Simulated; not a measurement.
# Surface and inner atoms of Zr: density of states

A free-standing slab of Zr with (100) faces, 12 atomic layers thick. A PBEsol calculation by the program (a plane-wave cutoff of 420 eV and 12 × 8 × 1 k-points). Curves are smoothed (Gaussian, σ = 0.15 eV).

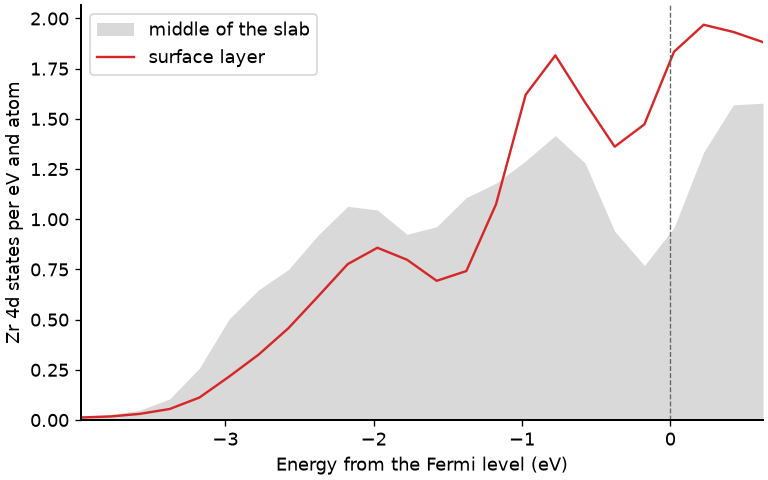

In the range drawn the filled Zr 4d states of a surface atom lie at −1.16 eV on average, those of an atom in the middle of the slab at −1.48 eV. At the Fermi level the surface atom has 1.8 Zr 4d states per eV, the inner one 0.93.

So thin a slab has no true bulk in its middle.

Measured cost: 49 s on 4 threads of Intel Xeon 6975P-C (Granite Rapids), shared host (SCF, states at listed k-points, fields at the nuclei and DOS, PBEsol, Zr, 12 atoms, k-mesh 12×8×1, cutoff 420 eV).
